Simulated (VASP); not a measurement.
# Neighbours in LaCo₂B₂, shell by shell

LaCo₂B₂ in the tetragonal space group I4/mmm, a = 3.717 Å and c = 10.135 Å. The picture shows the structure after relaxing cell and atoms with r²SCAN+U with rVV10 dispersion in VASP.

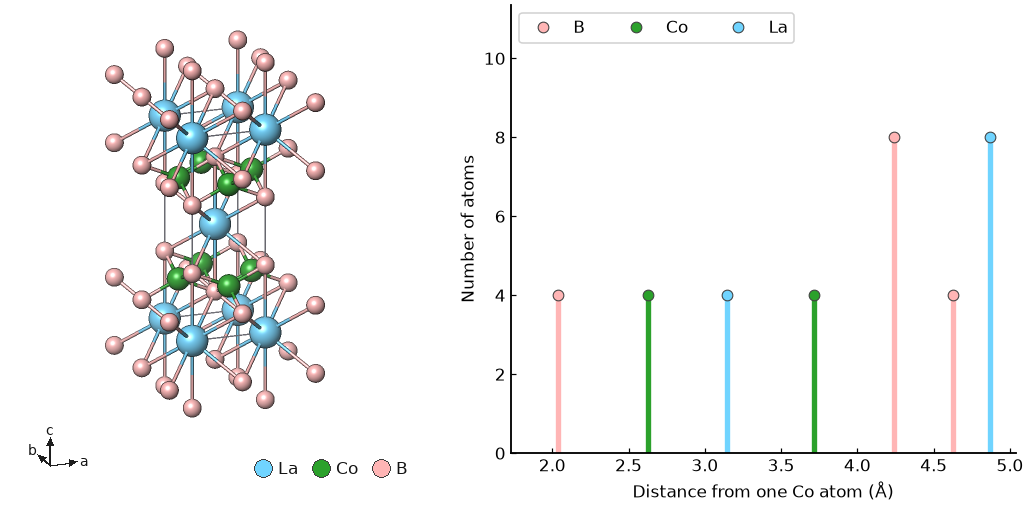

Counting outward from one Co, the atoms come in shells: 4 B at 2.04 Å, 4 Co at 2.63 Å, 4 La at 3.14 Å and 4 Co at 3.72 Å. A pair distribution function has its peaks at these distances, each broadened by the atoms' motion. The nearest other Co atoms lie 2.63 Å away, 1.29 times as far as the first shell.

| distance (Å) | element | atoms |
| --- | --- | --- |
| 2.035 | B | 4 |
| 2.628 | Co | 4 |
| 3.142 | La | 4 |
| 3.717 | Co | 4 |
| 4.238 | B | 8 |
| 4.627 | B | 4 |
| 4.867 | La | 8 |

Measured cost: 6.4 min on 8 MPI ranks of Intel Xeon Platinum 8259CL at 2.50GHz (Skylake/Cascade Lake), shared host (VASP, cell relaxation, r2SCAN+U+rVV10, spin-polarised, LaCo2B2, 5 atoms, k-mesh 7×7×7, cutoff 420 eV).
